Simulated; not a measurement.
**NaVF3: magnetic order and moments**

Aim, for NaVF3: find which magnetic order is lowest.

Method: DFT PBE, scalar-relativistic, plane waves, PAW for the base; runs at other levels say so in their headings and inputs.

**1. Starting point**

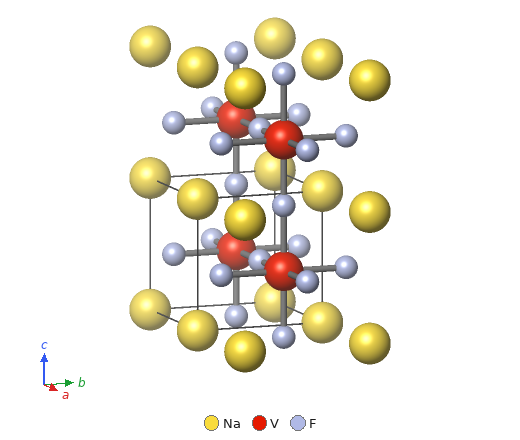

The starting structure, seen slightly off an axis (sodium yellow, vanadium red, fluorine light blue). 2×1×2 cells are drawn. Atoms on the faces are drawn again on the opposite ones.

Structure file:

```
Na V F
1.0
     4.16784    0.00000    0.00000
     0.00000    4.16784    0.00000
     0.00000    0.00000    4.16784
Na V F
1 1 3
Direct
  0.00000 0.00000 0.00000
  0.50000 0.50000 0.50000
  0.00000 0.50000 0.50000
  0.50000 0.00000 0.50000
  0.50000 0.50000 0.00000
```

The structure comes from the Materials Project (structure only); it is used as listed.

**2. The base input**

input.yaml reads:

```yaml
crystal:
  lattice:
    - [4.167837, 0.0, 0.0]
    - [0.0, 4.167837, 0.0]
    - [0.0, 0.0, 4.167837]
  atoms:
    - { symbol: Na, position: [0.0, 0.0, 0.0] }
    - { symbol: V, position: [0.5, 0.5, 0.5], spin: 2.44 }
    - { symbol: F, position: [0.0, 0.5, 0.5] }
    - { symbol: F, position: [0.5, 0.0, 0.5] }
    - { symbol: F, position: [0.5, 0.5, 0.0] }
basis:
  ecutwfc: 420
kpoints:
  mp_grid: { grid: [8, 8, 8] }
hamiltonian:
  xc: pbe
scf:
  occupations: { method: gaussian, width: 0.1 }
output:
  forces: true
  stress: true
  eigenvalues: true
  populations: true
magnetization:
  spin_polarized: true
```

Its results, from an earlier run: -1365.6099 eV/atom at zero smearing, pressure -2.44 GPa, largest force 0.000 eV/Å, no gap on the mesh, site moments V +2.21 μB, in 12 SCF cycles and 11 s.

**3. Start: ferromagnetic, with U = 3 eV**

Changes to input.yaml since step 2:

```diff
@@ -7,3 +7,3 @@
     - { symbol: Na, position: [0.0, 0.0, 0.0] }
-    - { symbol: V, position: [0.5, 0.5, 0.5], spin: 2.44 }
+    - { symbol: V, position: [0.5, 0.5, 0.5], spin: 2.0 }
     - { symbol: F, position: [0.0, 0.5, 0.5] }
@@ -17,4 +17,5 @@
   xc: pbe
+  hubbard: { sites: [{ species: V, l: d, u_eff: 3.0 }] }
 scf:
-  occupations: { method: gaussian, width: 0.1 }
+  occupations: { method: gaussian, width: 0.05 }
 output:
```

The run is started by

```sh
$ dft run input.yaml --threads 1 --pin off --max-ram 2560MiB --backend cpu --events-out ev --progress --plain --runs-dir out
```

The program printed:

```text
Warning: RAYON_NUM_THREADS=1 ignored (pool sized by the plan → 1); use --threads N
Na: projections on atomic orbitals take those of the free atom [He] 2s2 2p6 3s1, of charge +0.00 (hamiltonian.pseudopotentials.projection_atoms); the dataset's partial waves leave at most 1.8e-8 of an orbital's norm unspanned inside its sphere
V: projections on atomic orbitals take those of the free atom [Ne] 3s2 3p6 3d3 4s2, of charge +0.00 (hamiltonian.pseudopotentials.projection_atoms); the dataset's partial waves leave at most 5.8e-7 of an orbital's norm unspanned inside its sphere
F: projections on atomic orbitals take those of the free atom [He] 2s2 2p5, of charge +0.00 (hamiltonian.pseudopotentials.projection_atoms); the dataset's partial waves leave at most 1.6e-8 of an orbital's norm unspanned inside its sphere
Engine: dft, aarch64-unknown-linux-gnu
Pseudopotentials: kind: paw
Pseudopotential: Na, paw, valence charge 9, recommended cutoff 420 eV (normal), Na.paw
Pseudopotential: V, paw, valence charge 13, recommended cutoff 420 eV (normal), V.paw
Pseudopotential: F, paw, valence charge 7, recommended cutoff 420 eV (normal), F.paw
Functional definition: PBE
  parameter kappa = 0.804
  parameter beta = 0.06672455060314922
  exchange = pbe_x(kappa = kappa, mu = beta*pi^2/3)
  correlation = pbe_c(beta = beta)
Crystal: 5 atoms, lattice volume = 72.399 Å³
Basis set: ecut = 420 eV, 1365 PW (Γ), exchange–correlation on 60×60×60 points (8 copies of the dense FFT grid, shifted against one another)
Bands: 28, of which v1, the nominal top of the filled ones, is band 22 counted from 1 (21 counted from 0)
Symmetry: 48 space group operations
Space group: Pm-3m (ITA 221), of the structure as read, at distance tolerance 4.2e-5 Å
Magnetic group: BNS 221.92 (UNI 1594), of the structure as read, at distance tolerance 4.2e-5 Å
k-points: 35 of 512
Non-local potential: Na, projectors of the file, l = 0: 3, l = 1: 2, l = 2: 1
Non-local potential: V, projectors of the file, l = 0: 3, l = 1: 2, l = 2: 3, l = 3: 1
Non-local potential: F, projectors of the file, l = 0: 2, l = 1: 2, l = 2: 1
PAW form: soft (Blöchl's): semilocal exchange-correlation on the pseudo side does not see the compensation charge
PAW one-centre angular grid: Na, 110 points (default); XC on 64 Gauss nodes
PAW one-centre angular grid: V, 590 points (default); XC on 64 Gauss nodes
PAW one-centre angular grid: F, 110 points (default); XC on 64 Gauss nodes
Initial density: superposition of atomic densities (chi_scale 0.1, normalization cell, long waves kept (reshape's long-wave potential 0.02 eV rms))
Starting moments: Σ|m| = 2 μB on 1 of 5 sites
Initial wavefunctions: pseudopotential atomic-orbital guess
Functional: x = pbe(κ = 0.804, μ = 0.2195149727645171), c = pbe(β = 0.06672455060314922)
SCF iter   1: F=—  HF=-6835.764814 eV  |F-HF|=—  |Δ(HF+E_count)|=         —  Δρ=2.04e-1 (↑2.04e-1 ↓1.29e-1)  dr2=7.92e1  dr2_m=1.92e0  M=3.265 μB ∫|m|=3.530 μB  β_m=1.00  ethr=3.10e-3  ⟨swp⟩=5.6  Hψ=7326  notcnv=0
preconditioner: auto → Kerker (q_TF=auto, 2.501 Å⁻¹)  [metal: Δε(μ)=0.005 eV  Ē_g=10.397 eV  σ=0.050 eV  W_gap=0.06  n_scr=18 (ndim 8)  ℏωp=22.7 eV  f_vac=0.013  D(μ)=11.38/eV (n_scr^D=178)]
spin=Collinear: Kerker preconditioning applied to the charge; magnetization (m = ρ↑ − ρ↓) channel mixes plain (no charge-response kernel on spin).
SCF iter   2: F=—  HF=-6826.345909 eV  |F-HF|=—  |Δ(HF+E_count)|=    9.42e0  Δρ=4.44e-2 (↑4.44e-2 ↓3.03e-2)  dr2=2.60e0  dr2_m=2.03e-1  M=3.000 μB ∫|m|=3.136 μB  β_m=1.00  ethr=3.10e-3  ⟨swp⟩=3.8  Hψ=5017  notcnv=0  defer=73
preconditioner: auto → Resta (q_TF=auto, 2.501 Å⁻¹)  ε∞=5.9  [insulator: Δε(μ)=0.202 eV  Ē_g=9.031 eV  σ=0.050 eV  W_gap=1.00  n_scr=18 (ndim 8)  ℏωp=20.0 eV  f_vac=0.015  D(μ)=0.01/eV (n_scr^D=0)  ε∞_Penn≈5.9]
spin=Collinear: Resta preconditioning applied to the charge; magnetization (m = ρ↑ − ρ↓) channel mixes plain (no charge-response kernel on spin).
SCF iter   3: F=—  HF=-6826.795537 eV  |F-HF|=—  |Δ(HF+E_count)|=   4.50e-1  Δρ=2.65e-2 (↑2.65e-2 ↓2.01e-2)  dr2=1.27e0  dr2_m=2.13e-2  M=3.000 μB ∫|m|=3.103 μB  β_m=1.00  ethr=3.10e-3  ⟨swp⟩=2.8  Hψ=3896  notcnv=0  defer=89
SCF iter   4: F=—  HF=-6826.847878 eV  |F-HF|=—  |Δ(HF+E_count)|=   5.23e-2  Δρ=8.70e-3 (↑8.70e-3 ↓7.42e-3)  dr2=1.04e-1  dr2_m=4.02e-3  M=3.000 μB ∫|m|=3.074 μB  β_m=0.30  ethr=2.96e-3  ⟨swp⟩=2.5  Hψ=4037  notcnv=0  defer=97
SCF iter   5: F=—  HF=-6827.067149 eV  |F-HF|=—  |Δ(HF+E_count)|=   2.19e-1  Δρ=5.74e-3 (↑5.74e-3 ↓2.59e-3)  dr2=3.08e-2  dr2_m=4.03e-3  M=3.000 μB ∫|m|=3.061 μB  β_m=0.30  ethr=2.43e-4  ⟨swp⟩=2.4  Hψ=3958  notcnv=0  defer=98
Mixer restart at iter 5: flushing history
spin-set hold released at iteration 5 (site moments contracting): the magnetisation degrees of freedom join the quasi-Newton model from the next iteration; the mixer history was flushed
SCF iter   6: F=—  HF=-6827.174346 eV  |F-HF|=—  |Δ(HF+E_count)|=   1.07e-1  Δρ=3.69e-3 (↑3.69e-3 ↓1.72e-3)  dr2=1.30e-2  dr2_m=1.94e-3  M=3.000 μB ∫|m|=3.058 μB  β_m=0.65  ethr=7.17e-5  ⟨swp⟩=2.0  Hψ=2554  notcnv=0  defer=99
SCF iter   7: F=—  HF=-6827.286644 eV  |F-HF|=—  |Δ(HF+E_count)|=   1.12e-1  Δρ=1.27e-3 (↑1.27e-3 ↓7.98e-4)  dr2=2.31e-3  dr2_m=8.64e-5  M=3.000 μB ∫|m|=3.047 μB  β_m=0.59  ethr=3.01e-5  ⟨swp⟩=2.2  Hψ=3373  notcnv=0  defer=99
SCF iter   8: F=—  HF=-6827.286813 eV  |F-HF|=—  |Δ(HF+E_count)|=   1.69e-4  Δρ=3.89e-4 (↑3.45e-4 ↓3.89e-4)  dr2=2.95e-4  dr2_m=2.71e-5  M=3.000 μB ∫|m|=3.047 μB  β_m=0.80  ethr=5.36e-6  ⟨swp⟩=2.1  Hψ=2905  notcnv=0  defer=98
SCF iter   9: F=—  HF=-6827.287296 eV  |F-HF|=—  |Δ(HF+E_count)|=   4.83e-4  Δρ=1.04e-4 (↑1.04e-4 ↓8.61e-5)  dr2=2.79e-5  dr2_m=3.97e-7  M=3.000 μB ∫|m|=3.046 μB  β_m=0.90  ethr=6.86e-7  ⟨swp⟩=2.0  Hψ=2923  notcnv=0  defer=99
SCF iter  10: F=—  HF=-6827.287342 eV  |F-HF|=—  |Δ(HF+E_count)|=   4.60e-5  Δρ=2.36e-5 (↑2.21e-5 ↓2.36e-5)  dr2=1.11e-6  dr2_m=7.88e-8  M=3.000 μB ∫|m|=3.046 μB  β_m=0.94  ethr=6.49e-8  ⟨swp⟩=2.0  Hψ=3194  notcnv=0  defer=99
SCF iter  11: F=—  HF=-6827.287344 eV  |F-HF|=—  |Δ(HF+E_count)|=   1.99e-6  Δρ=1.14e-5 (↑1.14e-5 ↓9.86e-6)  dr2=1.63e-7  dr2_m=1.19e-8  M=3.000 μB ∫|m|=3.046 μB  β_m=0.92  ethr=2.58e-9  ⟨swp⟩=2.0  Hψ=3271  notcnv=0  defer=99
iter 12 met the thresholds in force, and the SCF goes on: an eigenvalue changes by 0.15 meV, over its tolerance of 0.06 meV (output.eigenvalues, Limitations)
SCF iter  12: F=-6827.287344 eV  HF=-6827.287344 eV  |F-HF|=1.21e-8  |Δ(HF+E_count)|=   2.01e-7  Δρ=2.03e-6 (↑1.85e-6 ↓2.03e-6)  dr2=1.05e-8  dr2_m=6.75e-10  M=3.000 μB ∫|m|=3.046 μB  β_m=0.96  ethr=2.33e-10  ⟨swp⟩=8.7  Hψ=7823  notcnv=0
iter 13 met the thresholds in force, and the SCF goes on: an eigenvalue changes by 0.061 meV, over its tolerance of 0.055 meV (output.eigenvalues, Limitations)
SCF iter  13: F=-6827.287344 eV  HF=-6827.287344 eV  |F-HF|=8.14e-10  |Δ(HF+E_count)|=   1.40e-8  Δρ=7.31e-7 (↑7.31e-7 ↓6.37e-7)  dr2=2.13e-9  dr2_m=8.24e-12  M=3.000 μB ∫|m|=3.046 μB  β_m=1.00  ethr=2.44e-11  ⟨swp⟩=2.2  Hψ=5440  notcnv=0
Mixer restart at iter 13: flushing history
SCF iter  14: F=-6827.287344 eV  HF=-6827.287344 eV  |F-HF|=5.48e-10  |Δ(HF+E_count)|=   1.47e-9  Δρ=6.18e-7 (↑6.18e-7 ↓5.25e-7)  dr2=6.44e-10  dr2_m=9.44e-12  M=3.000 μB ∫|m|=3.046 μB  ethr=4.95e-12  ⟨swp⟩=1.7  Hψ=5608  notcnv=0
SCF 1 converged in 14 iterations: F = -6827.287344 eV  dr2 = 6.44e-10
SCF converged after 14 iterations
an eigenvalue changed by more than its tolerance at an iteration that met the thresholds in force, so the SCF went on 2 times, its first undamped step at iteration 13: the last check found none over its tolerance
Magnetization: 3.0000 μB (23.0000 up, 20.0000 down)
Absolute magnetization: 3.0473 μB (∫|ρ↑−ρ↓|, with the PAW one-centre terms)
Spin contamination: 0.0034 ħ² per cell (⟨S²⟩ above its minimum at these occupations)
Per-site moments (μB) at R_I (Å): [(0.0015025547490985604, 1.215681144801831), (2.2571942229352917, 0.8596163812500001), (0.02403916273199897, 0.8596163812500001), (0.024039162731998694, 0.8596163812500001), (0.024039162731998385, 0.8596163812500001)]
Free energy (F): -6827.287344 eV
Harris-Foulkes:  -6827.287344 eV  (|F-HF|=5.48e-10)
Internal energy: -6827.287344 eV  (E = F + TS)
E sigma→0 (E₀):  -6827.287344 eV
Fermi energy:    6.414312 eV
--- Per-component energies (eV) ---
  E_band       = -594.047766
  E_kinetic    = 1074.479173
  E_local      = -4547.616864  (includes V_loc(G=0)·N_el)
  E_nonlocal   = 297.659712
  E_hartree    = 1773.895414
  E_xc         = -407.033392
  E_vxc        = -519.646460  (∫ρ·V_xc dr)
  E_hubbard    = 0.703691  (on-site DFT+U / exact-exchange correction)
  E_vhub       = -3.842225  (the Hubbard potential's part of the band-sum identity)
  E_paw        = -1982.669267  (= ΣΔE_a)
  E_vpaw       = -442.878229  (= ΣTr[D̂ρ^β])
  E_aug_tail   = 0.006635  (compensation charges beyond the density's cutoff)
  E_ewald      = -3036.712445
  E_smearing   = -0.000000  (= −TS)
  E_closure    = -0.000000  (closes the sum)
  Σ components = -6827.287344   (vs F -6827.287344, Δ=0.00e0)
--- Forces (eV/Å), atoms counted from 1 ---
  atom   1  Na    -0.00000000     0.00000000     0.00000000
  atom   2  V      0.00000000    -0.00000000    -0.00000000
  atom   3  F      0.00000000     0.00000000    -0.00000000
  atom   4  F      0.00000000    -0.00000000    -0.00000000
  atom   5  F      0.00000000    -0.00000000    -0.00000000
  max |Σ_I F_I| component: 3.86e-29 eV/Å
--- Stress (GPa, compression-positive) ---
       -0.592778       0.000000       0.000000
       -0.000000      -0.592778       0.000000
        0.000000       0.000000      -0.592778
  P = ⅓ Tr σ = -0.5928 GPa (-5.928 kbar)
--- Band table (eV; the first three rows and the last of 70) ---
  k-point 0 ↑: bands = ["-58.0826", "-47.1909", "-32.0078", "-32.0078", "-32.0078", "-19.0924", "-19.0924", "-19.0924", "-18.3543", "-17.9038", "-17.9038", "-0.4823", "-0.4823", "-0.4823", "0.9312", "0.9312", "0.9312", "1.0452", "1.0452", "1.0452", "4.6458", "4.6458", "4.6458", "6.8772", "9.1596", "9.1596", "14.5463", "14.5463"]
  k-point 1 ↑: bands = ["-58.0826", "-47.1909", "-32.0115", "-32.0078", "-32.0078", "-19.0965", "-19.0923", "-19.0923", "-18.3299", "-17.9033", "-17.9030", "-0.5396", "-0.4602", "-0.4602", "0.8555", "0.8555", "0.8803", "0.9100", "1.0196", "1.0196", "4.6499", "4.7696", "4.7696", "7.1063", "9.1631", "9.3230", "13.6174", "14.6906"]
  k-point 2 ↑: bands = ["-58.0824", "-47.1908", "-32.0205", "-32.0076", "-32.0076", "-19.1061", "-19.0922", "-19.0922", "-18.2692", "-17.9037", "-17.9023", "-0.6832", "-0.3946", "-0.3946", "0.5304", "0.6287", "0.6287", "0.8605", "1.0075", "1.0075", "4.6598", "5.0521", "5.0521", "7.7053", "9.1712", "9.6763", "12.3960", "15.0658"]
  k-point 34 ↓: bands = ["-55.4194", "-47.1899", "-29.4204", "-29.4204", "-29.4204", "-19.0962", "-19.0962", "-19.0962", "-17.8367", "-17.8367", "-17.8367", "-1.4696", "-0.3243", "-0.3243", "-0.2964", "-0.2964", "-0.2964", "1.5065", "1.5065", "1.5065", "10.9656", "11.4764", "11.4764", "11.4764", "12.3598", "12.3598", "13.9505", "13.9505"]
Occupation matrices written to <dir>
--- Löwdin populations: 5 sites ---
  site symbol       q [e]    m [muB]
     0     Na      8.1913     0.0008
     1      V     11.7938     2.9319
     2      F      7.6305     0.0178
     3      F      7.6305     0.0178
     4      F      7.6305     0.0178
  spilling = 0.002866 (of n_electrons = 43.000000)
```

It took 15 s on 1 thread of Arm Neoverse V2, shared host; peak memory 0.44 GiB.

This run gives -1365.4575 eV/atom at zero smearing, pressure -0.59 GPa and a gap of 0.93 eV on the mesh. Site moments in spheres: V +2.26 μB; cell moment 3.00 μB.

(Continued in part 2 of 4.)
